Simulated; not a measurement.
# CHGaP (doublet): one geometry, many settings at a displaced geometry (v1)

Aim: run CHGaP (doublet) at one geometry under a spread of methods and options, and see what each costs and gives.

Computed with an electronic-structure code, Gaussian basis. Level: the settings change from run to run.

20 further runs of the same task are left out: 2 for a known fault of the program, 8 that didn't finish, 10 set aside as unsound or not needed. Runs told in other sessions of the task aren't counted.

### Step 1. What is computed

The geometry is a PBE0/def2-TZVP stationary point (not a proven minimum) with its atoms shifted at random (size 0.040 Å). No spin-orbit coupling is included. The filled d shell of Ga may be among the frozen orbitals whatever the setting's name suggests.

4 atoms, charge 0, spin multiplicity 2.

Atoms are counted from 1 here; the program's logs count them from 0.

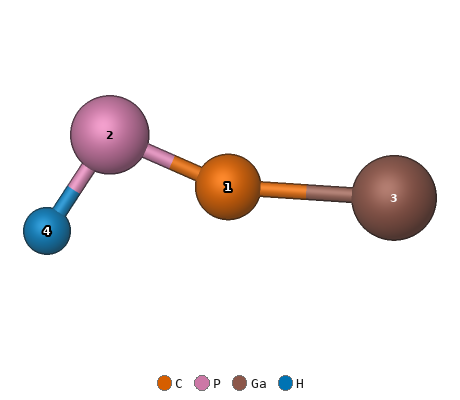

The structure; carbon orange, phosphorus pink, gallium brown, hydrogen blue; atoms are numbered from 1 in the order of the file.

### Step 2. CISD/6-31G*

Input file in.yaml:

```yaml
crystal:
  periodic: [false, false, false]
  atoms:
    - {symbol: C, position_ang: [0.002356, 0.091516, -0.408349]}
    - {symbol: P, position_ang: [0.001504, 0.438464, 1.173102]}
    - {symbol: Ga, position_ang: [0.049469, 0.369816, -2.470046]}
    - {symbol: H, position_ang: [-0.053329, -0.899796, 1.705294]}
basis:
  gaussian: {orbitals: "6-31G*", point_charges: [{charge: 1.00, position_ang: [2.886, 0.203, -0.833]}]}
magnetization: {spin_polarized: false, initial_magnetization: 1}
correlation: {active_space: {ras: {orbitals: [6, 1, 44], electrons: 13, max_holes: 2, max_particles: 2}, fixed_orbitals: true}}
scf: {lower_state_search: light}
output: {forces: true}
```

Command:

```
$ dft run in.yaml --threads 1 --pin off --events-out ev --progress --plain --max-ram 2393MiB
```

The log of the run:

```text
Functional definition: HF
  name "HF"
  cite "Fock, Z. Phys. 61, 126 (1930) doi:10.1007/BF01340294"
  parent pbe
  exchange = exact_x
  correlation = 0
654 factors; integrals over basis functions are off by at most 9.1e-4 eV
mean field evaluation 1: about -62639.6558 eV, gradient 2.4e1 eV
mean field evaluation 2: about -62639.6928 eV, gradient 2.4e1 eV
mean field evaluation 4: about -62641.9574 eV, gradient 3.0e0 eV
mean field evaluation 8: about -62642.1139 eV, gradient 4.1e-1 eV
mean field evaluation 16: about -62638.2513 eV, gradient 2.0e1 eV
mean field evaluation 32: about -62640.2832 eV, gradient 9.2e0 eV
mean field -62642.11640702 eV, -2302.0553176064 hartree, gradient 6.0e-6 eV, S^2 0.750000; 4 other end points of the search recorded, 0 dependent functions left out
reference -62642.11640702 eV, -2302.0553176064 hartree; 27, 26 occupied and 44, 45 virtual orbitals, 654 factors
state -62649.17142166 eV, -2302.3145846123 hartree
the calculation of the forces begins
Total energy: -62649.17142166 eV, -2302.3145846123 hartree
Atom 0 at     0.002356     0.091516    -0.408349 Å, force     0.608194    -0.159830    -1.737104 eV/Å
Atom 1 at     0.001504     0.438464     1.173102 Å, force     0.046100     0.030525     1.349437 eV/Å
Atom 2 at     0.049469     0.369816    -2.470046 Å, force    -0.152477    -0.052884     0.231457 eV/Å
Atom 3 at    -0.053329    -0.899796     1.705294 Å, force    -0.018986     0.198786    -0.031287 eV/Å
Dipole moment:    -0.558272    -0.063661    -0.028295 e Å
```

Wall time 25 s (1 thread of Arm Neoverse V1, shared host); peak memory 0.41 GiB.

From the report: 181,551 determinants.

### Step 3. MP2 on UHF/cc-pVDZ

Input file in.yaml:

```yaml
crystal:
  periodic: [false, false, false]
  atoms:
    - {symbol: C, position_ang: [0.002356, 0.091516, -0.408349]}
    - {symbol: P, position_ang: [0.001504, 0.438464, 1.173102]}
    - {symbol: Ga, position_ang: [0.049469, 0.369816, -2.470046]}
    - {symbol: H, position_ang: [-0.053329, -0.899796, 1.705294]}
basis:
  gaussian: {orbitals: cc-pVDZ}
magnetization: {spin_polarized: true, initial_magnetization: 1}
correlation: {method: mp2, electrons: outside_noble_gas}
accuracy: high
```

The command is unchanged.

The log of the run:

```text
Functional definition: HF
  name "HF"
  cite "Fock, Z. Phys. 61, 126 (1930) doi:10.1007/BF01340294"
  parent pbe
  exchange = exact_x
  correlation = 0
1333 factors; integrals over basis functions are off by at most 4.4e-9 eV
mean field evaluation 1: about -62647.3116 eV, gradient 1.4e1 eV
mean field evaluation 2: about -62647.3208 eV, gradient 1.4e1 eV
mean field evaluation 4: about -62649.0955 eV, gradient 2.6e0 eV
mean field evaluation 8: about -62649.3129 eV, gradient 6.0e-1 eV
mean field evaluation 16: about -62649.4600 eV, gradient 3.7e-4 eV
mean field evaluation 32: about -62649.4576 eV, gradient 1.2e-1 eV
mean field -62649.45996466 eV, -2302.3251883721 hartree, gradient 2.2e-8 eV, S^2 1.150031; 6 other end points of the search recorded, 0 dependent functions left out
20 core orbitals not correlated: weight in the atoms' cores, before any rotation towards them, 0.996 or more for the frozen orbitals, at most 0.002 for the correlated occupied ones
reference -62649.45996466 eV, -2302.3251883721 hartree; 7, 6 occupied and 37, 38 virtual orbitals, 1333 factors
second order -6.58305107 eV of doubles, -0.00000000 eV of singles
Total energy: -62656.04301573 eV, -2302.5671110368 hartree
```

Wall time 4.8 s (1 thread of Arm Neoverse V1, shared host).

From the report: ⟨S²⟩ of the determinant 1.150 (pure doublet: 0.75).

### Step 4. CCSD on UHF/cc-pVDZ

in.yaml, as its differences from that of step 3:

```diff
@@ -10,3 +10,3 @@
 magnetization: {spin_polarized: true, initial_magnetization: 1}
-correlation: {method: mp2, electrons: outside_noble_gas}
-accuracy: high
+hamiltonian: {pseudopotentials: {relativity: none}}
+correlation: {method: ccsd, electrons: outside_noble_gas}
```

Launched as before.

The log of the run:

```text
Functional definition: HF
  name "HF"
  cite "Fock, Z. Phys. 61, 126 (1930) doi:10.1007/BF01340294"
  parent pbe
  exchange = exact_x
  correlation = 0
692 factors; integrals over basis functions are off by at most 1.3e-3 eV
mean field evaluation 1: about -62647.3137 eV, gradient 1.4e1 eV
mean field evaluation 2: about -62647.3207 eV, gradient 1.4e1 eV
mean field evaluation 4: about -62649.0952 eV, gradient 2.6e0 eV
mean field evaluation 8: about -62649.3128 eV, gradient 6.0e-1 eV
mean field evaluation 16: about -62649.4599 eV, gradient 3.5e-4 eV
mean field evaluation 32: about -62649.2079 eV, gradient 4.5e-1 eV
mean field evaluation 64: about -62649.1887 eV, gradient 3.0e-1 eV
mean field evaluation 96: about -62648.7422 eV, gradient 3.6e0 eV
mean field evaluation 128: about -62647.2568 eV, gradient 7.4e-2 eV
mean field evaluation 160: about -62647.2483 eV, gradient 2.4e-1 eV
mean field evaluation 192: about -62646.7246 eV, gradient 5.8e-3 eV
mean field evaluation 224: about -62647.2558 eV, gradient 4.4e-3 eV
mean field evaluation 256: about -62647.1463 eV, gradient 1.1e-2 eV
mean field evaluation 288: about -62646.6841 eV, gradient 6.4e-1 eV
mean field evaluation 320: about -62647.2876 eV, gradient 1.1e-1 eV
mean field evaluation 352: about -62645.0346 eV, gradient 2.4e-1 eV
mean field evaluation 384: about -62646.5682 eV, gradient 2.5e-1 eV
mean field -62649.45985402 eV, -2302.3251843062 hartree, gradient 2.8e-6 eV, S^2 1.150029; 12 other end points of the search recorded, 0 dependent functions left out
determinant -62649.45985402 eV, -2302.3251843062 hartree, with singles and doubles -62657.48058045 eV, -2302.6199405657 hartree
determinant -62647.29402811 eV, -2302.2455916719 hartree, with singles and doubles -62655.49617639 eV, -2302.5470150615 hartree
determinant -62647.25581030 eV, -2302.2441871936 hartree, with singles and doubles -62655.22845925 eV, -2302.5371766382 hartree
determinant -62647.14634288 eV, -2302.2401643398 hartree, with singles and doubles -62654.76042822 eV, -2302.5199768150 hartree
determinant -62646.88557048 eV, -2302.2305811311 hartree, with singles and doubles -62654.22316260 eV, -2302.5002326678 hartree
determinant -62646.72457863 eV, -2302.2246647894 hartree, with singles and doubles -62654.61704793 eV, -2302.5147076868 hartree
20 core orbitals not correlated: weight in the atoms' cores, before any rotation towards them, 0.996 or more for the frozen orbitals, at most 0.002 for the correlated occupied ones
reference -62649.45985402 eV, -2302.3251843062 hartree; 7, 6 occupied and 37, 38 virtual orbitals, 692 factors
second order -6.58302904 eV of doubles, -0.00000000 eV of singles
cycle   1  -8.02244562 eV  change   -1.7e-3 eV  update   4.2e-3
cycle   2  -8.02545577 eV  change   -3.0e-3 eV  update   2.8e-3
cycle   3  -8.02752651 eV  change   -2.1e-3 eV  update   1.7e-3
cycle   4  -8.02865344 eV  change   -1.1e-3 eV  update   7.6e-4
cycle   5  -8.03048473 eV  change   -1.8e-3 eV  update   3.5e-4
cycle   6  -8.03157725 eV  change   -1.1e-3 eV  update   1.6e-4
cycle   7  -8.03173668 eV  change   -1.6e-4 eV  update   7.6e-5
cycle   8  -8.03170068 eV  change    3.6e-5 eV  update   4.0e-5
cycle   9  -8.03169565 eV  change    5.0e-6 eV  update   2.0e-5
cycle  10  -8.03170330 eV  change   -7.7e-6 eV  update   1.3e-5
Total energy: -62657.49155732 eV, -2302.6203439585 hartree
```

Wall time 27 s (1 thread of Arm Neoverse V1, shared host).

From the report: ⟨S²⟩ of the determinant 1.150 (pure doublet: 0.75); correlation -8.0317 eV; T1 0.062; largest double amplitude 0.12.

### Step 5. MP2 on UHF/cc-pVDZ

in.yaml, as its differences from that of step 4:

```diff
@@ -10,3 +10,4 @@
 magnetization: {spin_polarized: true, initial_magnetization: 1}
-hamiltonian: {pseudopotentials: {relativity: none}}
-correlation: {method: ccsd, electrons: outside_noble_gas}
+correlation: {method: mp2, electrons: outside_noble_gas}
+accuracy: high
+output: {forces: true}
```

Same command.

The log of the run:

```text
Functional definition: HF
  name "HF"
  cite "Fock, Z. Phys. 61, 126 (1930) doi:10.1007/BF01340294"
  parent pbe
  exchange = exact_x
  correlation = 0
1333 factors; integrals over basis functions are off by at most 4.4e-9 eV
mean field evaluation 1: about -62647.3116 eV, gradient 1.4e1 eV
mean field evaluation 2: about -62647.3208 eV, gradient 1.4e1 eV
mean field evaluation 4: about -62649.0955 eV, gradient 2.6e0 eV
mean field evaluation 8: about -62649.3129 eV, gradient 6.0e-1 eV
mean field evaluation 16: about -62649.4600 eV, gradient 3.7e-4 eV
mean field evaluation 32: about -62649.4576 eV, gradient 1.2e-1 eV
mean field -62649.45996466 eV, -2302.3251883721 hartree, gradient 2.2e-8 eV, S^2 1.150031; 6 other end points of the search recorded, 0 dependent functions left out
20 core orbitals not correlated: weight in the atoms' cores, before any rotation towards them, 0.996 or more for the frozen orbitals, at most 0.002 for the correlated occupied ones
reference -62649.45996466 eV, -2302.3251883721 hartree; 7, 6 occupied and 37, 38 virtual orbitals, 1333 factors
second order -6.58305107 eV of doubles, -0.00000000 eV of singles
the calculation of the forces begins
Total energy: -62656.04301573 eV, -2302.5671110368 hartree
Atom 0 at     0.002356     0.091516    -0.408349 Å, force     0.017862     0.054021    -0.764984 eV/Å
Atom 1 at     0.001504     0.438464     1.173102 Å, force    -0.001044     0.137397     0.408593 eV/Å
Atom 2 at     0.049469     0.369816    -2.470046 Å, force    -0.010891    -0.078415     0.276966 eV/Å
Atom 3 at    -0.053329    -0.899796     1.705294 Å, force    -0.005926    -0.113003     0.079425 eV/Å
Dipole moment:    -0.000111    -0.053503    -0.063200 e Å
```

Run time: 11 s. Hardware: 1 thread of Arm Neoverse V1, shared host.

From the report: ⟨S²⟩ of the determinant 1.150 (pure doublet: 0.75).

### Step 6. CASSCF(5,8)/STO-3G

in.yaml, as its differences from that of step 5:

```diff
@@ -8,6 +8,5 @@
 basis:
-  gaussian: {orbitals: cc-pVDZ}
-magnetization: {spin_polarized: true, initial_magnetization: 1}
-correlation: {method: mp2, electrons: outside_noble_gas}
-accuracy: high
+  gaussian: {orbitals: STO-3G}
+magnetization: {spin_polarized: false, initial_magnetization: 1}
+correlation: {active_space: {window: {electrons: 5, orbitals: 8}}}
 output: {forces: true}
```

Same command.

The log of the run:

```text
Functional definition: HF
  name "HF"
  cite "Fock, Z. Phys. 61, 126 (1930) doi:10.1007/BF01340294"
  parent pbe
  exchange = exact_x
  correlation = 0
347 factors; integrals over basis functions are off by at most 2.6e-5 eV
mean field evaluation 1: about -61920.4188 eV, gradient 8.3e0 eV
mean field evaluation 2: about -61920.4467 eV, gradient 8.3e0 eV
mean field evaluation 4: about -61921.3135 eV, gradient 3.4e0 eV
mean field evaluation 8: about -61921.5670 eV, gradient 1.0e0 eV
mean field evaluation 16: about -61921.9329 eV, gradient 4.6e-2 eV
mean field evaluation 32: about -61921.9592 eV, gradient 2.5e-6 eV
mean field evaluation 64: about -61921.7788 eV, gradient 3.0e0 eV
mean field evaluation 96: about -61923.1554 eV, gradient 5.0e0 eV
mean field evaluation 128: about -61925.3764 eV, gradient 3.3e-2 eV
mean field evaluation 160: about -61925.3767 eV, gradient 1.7e-2 eV
mean field evaluation 192: about -61924.3842 eV, gradient 7.6e0 eV
mean field -61925.37566490 eV, -2275.7155811580 hartree, gradient 2.0e-8 eV, S^2 0.750000; 20 other end points of the search recorded, 0 dependent functions left out
reference -61925.37566490 eV, -2275.7155811580 hartree; 27, 26 occupied and 6, 7 virtual orbitals, 347 factors
state -61928.33924474 eV, -2275.8244907082 hartree
the calculation of the forces begins
Total energy: -61928.33924474 eV, -2275.8244907082 hartree
Atom 0 at     0.002356     0.091516    -0.408349 Å, force     0.112403    -0.082415    -7.099431 eV/Å
Atom 1 at     0.001504     0.438464     1.173102 Å, force    -0.037628    -0.346439     2.665784 eV/Å
Atom 2 at     0.049469     0.369816    -2.470046 Å, force    -0.118984    -0.646004     5.140216 eV/Å
Atom 3 at    -0.053329    -0.899796     1.705294 Å, force     0.044209     1.074858    -0.706569 eV/Å
Dipole moment:    -0.007852    -0.061787     0.357014 e Å
```

Wall time 14 s (1 thread of Arm Neoverse V1, shared host).

From the report: 1,568 determinants; active occupations 1.83, 1.72, 1.00, 0.27, 0.16, 0.01, 0.00, 0.00.

### Step 7. NEVPT2(1,4)/STO-3G

in.yaml, as its differences from that of step 6:

```diff
@@ -8,5 +8,6 @@
 basis:
-  gaussian: {orbitals: STO-3G}
+  gaussian: {orbitals: STO-3G, fitting: {mean_field: def2-universal-jkfit}}
 magnetization: {spin_polarized: false, initial_magnetization: 1}
-correlation: {active_space: {window: {electrons: 5, orbitals: 8}}}
-output: {forces: true}
+correlation: {method: sc_nevpt2, electrons: outside_noble_gas, active_space: {window: {electrons: 1, orbitals: 4}, states: [{multiplicity: 2, weights: [1, 1]}]}}
+accuracy: high
+scf: {lower_state_search: full}
```

Launched as before.

The log of the run:

```text
Functional definition: HF
  name "HF"
  cite "Fock, Z. Phys. 61, 126 (1930) doi:10.1007/BF01340294"
  parent pbe
  exchange = exact_x
  correlation = 0
487 factors; integrals over basis functions are off by at most 1.6e-2 eV
mean field evaluation 1: about -61920.4569 eV, gradient 8.3e0 eV
mean field evaluation 2: about -61921.1004 eV, gradient 5.9e0 eV
mean field evaluation 4: about -61921.5032 eV, gradient 1.4e0 eV
mean field evaluation 8: about -61921.5486 eV, gradient 8.4e-1 eV
mean field evaluation 16: about -61921.9293 eV, gradient 1.6e0 eV
mean field evaluation 32: about -61921.9337 eV, gradient 9.0e-1 eV
mean field evaluation 64: about -61921.9296 eV, gradient 1.5e0 eV
mean field evaluation 96: about -61925.3762 eV, gradient 3.5e-1 eV
mean field evaluation 128: about -61923.1682 eV, gradient 4.9e0 eV
mean field evaluation 160: about -61925.2153 eV, gradient 7.1e-1 eV
mean field evaluation 192: about -61863.8961 eV, gradient 5.3e1 eV
mean field evaluation 224: about -61847.2188 eV, gradient 5.0e1 eV
mean field evaluation 256: about -61921.5584 eV, gradient 1.2e0 eV
mean field evaluation 288: about -61921.9150 eV, gradient 2.0e0 eV
mean field evaluation 320: about -61915.3824 eV, gradient 1.3e1 eV
mean field -61925.38957703 eV, -2275.7160924192 hartree, gradient 2.8e-8 eV, S^2 0.750000; 26 other end points of the search recorded, 0 dependent functions left out
reference -61925.38957703 eV, -2275.7160924192 hartree; 27, 26 occupied and 6, 7 virtual orbitals, 487 factors
state -61921.70343040 eV, -2275.5806290290 hartree
state -61919.87736895 eV, -2275.5135225087 hartree
state -61921.70343040 eV, -2275.5806290290 hartree; corrected -61925.40572748 eV, -2275.7166859371 hartree
state -61919.87736895 eV, -2275.5135225087 hartree; corrected -61923.16850241 eV, -2275.6344694324 hartree
WARN: 2 active orbitals are nearly empty or full. The corrections depend on them more than the energy does, and are more stable in an active space without them
Total energy: -61924.28711494 eV, -2275.6755776848 hartree
```

Wall time 14 s (1 thread of Arm Neoverse V1, shared host).

From the report: 4 determinants; active occupations (of the averaged states) 0.50, 0.50, 0.00, 0.00. The report marks this result as in doubt.

### Step 8. BCCD on ROHF/6-31G

Input file in.yaml:

```yaml
crystal:
  periodic: [false, false, false]
  atoms:
    - {symbol: C, position_ang: [0.002356, 0.091516, -0.408349]}
    - {symbol: P, position_ang: [0.001504, 0.438464, 1.173102]}
    - {symbol: Ga, position_ang: [0.049469, 0.369816, -2.470046]}
    - {symbol: H, position_ang: [-0.053329, -0.899796, 1.705294]}
basis:
  gaussian: {orbitals: 6-31G}
magnetization: {spin_polarized: false, initial_magnetization: 1}
correlation: {method: bccd, electrons: outside_noble_gas}
scf: {omitted_lower_state_checks: [cluster_reference]}
```

The command is unchanged.

The log of the run:

```text
Functional definition: HF
  name "HF"
  cite "Fock, Z. Phys. 61, 126 (1930) doi:10.1007/BF01340294"
  parent pbe
  exchange = exact_x
  correlation = 0
these checks for a lower state are left out or cut short: cluster_reference
551 factors; integrals over basis functions are off by at most 2.6e-4 eV
mean field evaluation 1: about -62637.4768 eV, gradient 1.6e1 eV
mean field evaluation 2: about -62637.5597 eV, gradient 1.6e1 eV
mean field evaluation 4: about -62638.9068 eV, gradient 2.8e0 eV
mean field evaluation 8: about -62639.0214 eV, gradient 3.2e-1 eV
mean field evaluation 16: about -62639.0227 eV, gradient 2.5e-6 eV
mean field evaluation 32: about -62637.1580 eV, gradient 2.6e0 eV
mean field -62639.02269194 eV, -2301.9416256742 hartree, gradient 2.5e-6 eV, S^2 0.750000; 2 other end points of the search recorded, 0 dependent functions left out
20 core orbitals not correlated: weight in the atoms' cores, before any rotation towards them, 0.992 or more for the frozen orbitals, at most 0.004 for the correlated occupied ones
reference -62639.02269194 eV, -2301.9416256742 hartree; 7, 6 occupied and 26, 27 virtual orbitals, 551 factors
second order -4.42673449 eV of doubles, -0.04406020 eV of singles
cycle   1  -4.91372703 eV  change   -4.4e-1 eV  update   1.1e-1
cycle   2  -5.24655467 eV  change   -3.3e-1 eV  update   4.9e-2
cycle   3  -5.35053816 eV  change   -1.0e-1 eV  update   3.1e-2
cycle   4  -5.35406318 eV  change   -3.5e-3 eV  update   1.4e-2
cycle   5  -5.34517704 eV  change    8.9e-3 eV  update   7.5e-3
cycle   6  -5.34478992 eV  change    3.9e-4 eV  update   2.8e-3
cycle   7  -5.34343865 eV  change    1.4e-3 eV  update   1.0e-3
cycle   8  -5.34374118 eV  change   -3.0e-4 eV  update   5.8e-4
cycle   9  -5.34381439 eV  change   -7.3e-5 eV  update   3.7e-4
cycle  10  -5.34377867 eV  change    3.6e-5 eV  update   2.3e-4
cycle  11  -5.34390452 eV  change   -1.3e-4 eV  update   1.2e-4
cycle  12  -5.34388983 eV  change    1.5e-5 eV  update   5.3e-5
cycle  13  -5.34392690 eV  change   -3.7e-5 eV  update   2.6e-5
cycle  14  -5.34391914 eV  change    7.8e-6 eV  update   1.4e-5
cycle  15  -5.34390359 eV  change    1.6e-5 eV  update   6.9e-6
cycle  16  -5.34389976 eV  change    3.8e-6 eV  update   3.1e-6
Total energy: -62644.36659170 eV, -2302.1380103682 hartree
Checks for a lower state left out: cluster_reference
```

Wall time 2.3 s (1 thread of Arm Neoverse V1, shared host).

From the report: correlation -5.3439 eV; largest double amplitude 0.11.

(Part 1 of 2 ends here.)
